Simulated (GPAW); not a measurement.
# Ba3SnS (model structure): what the settings do to the optical spectrum, part 2 of 2

Aim: to see which settings the spectrum of Ba3SnS (model structure) depends on, and what each costs. The structure is a model built here, which may or may not match a known phase. It was built so: All O replaced by S and Pb replaced by Sn in the Pm-3m structure of Ba3PbO. The cell given below was relaxed beforehand with the unnamed code.

GPAW 26.7.0; DFT, revPBE, plane-wave PAW (GPAW data sets), scalar-relativistic, RPA, optical limit.

So far. Step 2 (Ground state): There are states at the Fermi level within the smearing, so the occupations stay smeared and the carriers get a Drude term.

## 7. Carrier damping, 0.4 eV (continued)

The runs together. The Im ε by photon energy; read off at these points:

| photon energy (eV) | base run | carrier damping, 0.4 eV |
| --- | --- | --- |
| 0.50 | 23.2 | - |
| 1.00 | 13.3 | - |
| 1.50 | 10.0 | 10.3 |
| 1.73 | 11.4 | 11.6 |
| 2.00 | 10.5 | 10.7 |
| 2.50 | 8.05 | 8.13 |
| 3.00 | 5.33 | 5.37 |
| 3.50 | 4.43 | 4.45 |
| 4.00 | 4.16 | 4.18 |
| 4.50 | 3.35 | 3.36 |
| 5.00 | 2.22 | 2.23 |
| 5.50 | 1.56 | 1.57 |
| 6.00 | 1.57 | 1.57 |
| 6.50 | 2.88 | 2.88 |
| 6.60 | 3.02 | 3.02 |
| 7.00 | 2.27 | 2.27 |
| 7.50 | 2.36 | 2.37 |

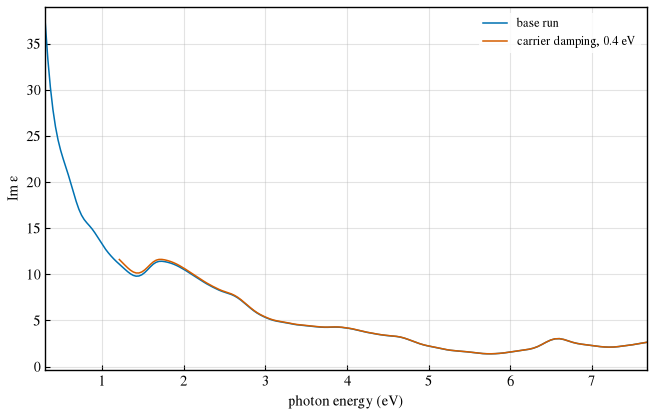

Im ε against photon energy.

The most distinct maxima of the Im ε (base run) lie at 1.73 and 6.60 eV, the highest at 1.73 eV. 

## 8. Coarser mesh, 4×4×4

A change of the response mesh tests the sum over the zone.

This step: DFT, revPBE, plane-wave PAW (GPAW data sets), scalar-relativistic, bands at fixed density (GPAW 26.7.0).

Input file nscf.py:

```python
from ase.dft.bandgap import bandgap
from gpaw import GPAW, FermiDirac

calc = GPAW('gs.gpw').fixed_density(kpts={'size': (4, 4, 4), 'gamma': True}, nbands=55, convergence={'bands': 49},
                                    occupations=FermiDirac(0.05), txt='nscf.txt')
print('gap (eV)', bandgap(calc, output=None)[0])
print('direct gap (eV)', bandgap(calc, direct=True, output=None)[0])
calc.write('full.gpw', mode='all')
```

Command:

```console
OMP_NUM_THREADS=1 python nscf.py
```

Numbers of over 12 decimals in the logs are rounded to 6 here.

The log of the run:

```text
Diagonalizing LCAO Hamiltonian
Converting LCAO to pw mode
convergence criteria:
- Maximum integral of absolute [eigenst]ate change: 4e-08 eV^2 / valence electron
maximum number of iterations: 150

SCF iterations
|iter     |      energy | eigst |  dens |
|iter:   1||             | +2.95 |       |
|iter:   2||             | +1.76 |       |
|iter:   3||             | +0.97 |       |
[...]
|iter:  13||             | -6.38 |       |
|iter:  14||             | -6.97 |       |
|iter:  15||             | -7.40c|       |
SCF steps: 15
  __  _  _
 | _ |_)|_||  |
 |__||  | ||/\| - 26.7.0

Versions:
  Python: 3.12.14
  ASE:    3.29.0
  Numpy:  2.5.5
  Scipy:  1.18.1
  Libxc:  7.0.0

Input parameters:
  mode=PW(ecut=400.0),
  convergence={'bands': 49},
  gpts=array([28, 28, 28]),
  kpts=MonkhorstPack(size=(4, 4, 4), gamma=True),
  maxiter=150,
  nbands=55,
  occupations=Occupations(name='fermi-dirac', width=0.05, fixmagmom=False),
  parallel={},
  xc=XC(name='revPBE')

--- standard output ---
gap (eV) 0.0
direct gap (eV) 0.0
```

Wall time 43 s (1 thread of Arm Neoverse V2, shared host); peak memory 0.23 GiB.

## 9. Dielectric function on the coarser mesh, 4×4×4

This step: DFT, revPBE, plane-wave PAW (GPAW data sets), scalar-relativistic, RPA, optical limit (GPAW 26.7.0).

Input file df.py:

```python
from gpaw.response.df import DielectricFunction

df = DielectricFunction('full.gpw', frequencies={'type': 'nonlinear', 'domega0': 0.03, 'omega2': 8},
                        ecut=50,
                        eta=0.2,
                        nbands=49,
                        rate=0.1,
                        txt='df.txt')
for direction in ['x']:
    df.get_dielectric_function(xc='RPA', direction=direction, filename=f'df_{direction}.csv')
```

Command:

```console
OMP_NUM_THREADS=1 python df.py
```

The log of the run:

```text
Using integrator: PointIntegrator
NonLinearFrequencyDescriptor(from 0.000 to 38.041 eV, 428 points)
Nonperiodic BCs:  [False False False]
Using integrator: PointIntegrator
NonLinearFrequencyDescriptor(from 0.000 to 38.041 eV, 428 points)
Nonperiodic BCs:  [False False False]
Using integrator: PointIntegrator

Calculating chi0 body with:
    Ground state adapter containing:
    Number of spins: 1
    Number of kpoints: 64
    Number of irreducible kpoints: 10
    Number of completely occupied states: 22
    Number of partially occupied states: 31

[...]
Integral kind: spectral function wings

Calculating drude chi0 with:
    Number of frequency points:428
    Plasma frequency decay rate: 0.1 eV

    Ground state adapter containing:
    Number of spins: 1
    Number of kpoints: 64
    Number of irreducible kpoints: 10
    Number of completely occupied states: 22
    Number of partially occupied states: 31

Symmetries of q_c:
    Direct symmetries (Uq -> q): 48
    Indirect symmetries (TUq -> q): 0
In total 48 allowed symmetries.

10 groups of equivalent kpoints. 84.375% reduction.

Integral kind: intraband
Plasma frequency:
[[0.41-0.j 0.  +0.j 0.  +0.j]
 [0.  +0.j 0.41-0.j 0.  +0.j]
 [0.  +0.j 0.  +0.j 0.41-0.j]]
```

Wall time 15 s (1 thread); peak memory 0.95 GiB.

The sum runs over mesh points 0.26 Å⁻¹ apart with no interpolation, so peaks are partly noise of the mesh, and the Drude plasma energy, a sum over the Fermi surface, isn't converged.

The Im ε has structure finer than the step of the table below, so its rows give means over 0.5 eV, whole bins alone (the curve runs from 0.305 to 7.67 eV). Peaks (eV: height): base run 1.73: 11.4, 6.60: 3.02; dielectric function on the coarser mesh, 4×4×4 6.66: 4.29.

The runs together. The Im ε by photon energy; means over each step:

| photon energy (eV) | base run | dielectric function on the coarser mesh, 4×4×4 |
| --- | --- | --- |
| 1.0 | 13.4 | 15.4 |
| 1.5 | 10.5 | 11.4 |
| 2.0 | 10.4 | 10.9 |
| 2.5 | 8.05 | 7.78 |
| 3.0 | 5.48 | 6.03 |
| 3.5 | 4.44 | 4.08 |
| 4.0 | 4.09 | 3.92 |
| 4.5 | 3.35 | 3.67 |
| 5.0 | 2.26 | 2.26 |
| 5.5 | 1.56 | 1.49 |
| 6.0 | 1.59 | 1.78 |
| 6.5 | 2.63 | 3.45 |
| 7.0 | 2.29 | 2.47 |

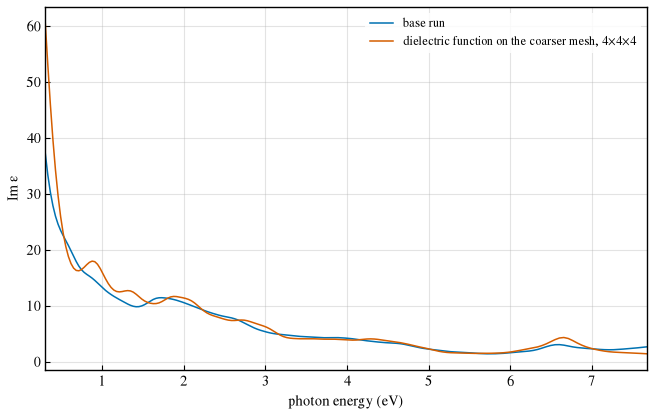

Im ε, plotted against photon energy.

## 10. Outcome

**Reading.** The carriers' damping of 0.1 eV is typed, not computed; it shapes the response at the lowest energies. Spin-orbit coupling is left out although heavy atoms are present. The curves end at 8 eV, about where the summed bands run out. GPAW's carrier term has the form −ωp²/(ω + i·rate)², which damps like twice the rate and fails at low energy, so the curves leave the lowest energies out. In the base run the sum runs over mesh points 0.17 Å⁻¹ apart with no interpolation, so peaks are partly noise of the mesh, and the Drude plasma energy, a sum over the Fermi surface, isn't converged.

[Machine, clock and banner lines and Python warnings are left out of the logs.]

[Logs are printed without paths, hosts, clocks, repeated set-up lines and the standing remarks that a program may print on its own settings, such as how far it seeks lower states.]

[Hosts, paths, dates, database ids (printed as entryN), source tags and the programs' standing remarks are cut or masked in the printed files.]
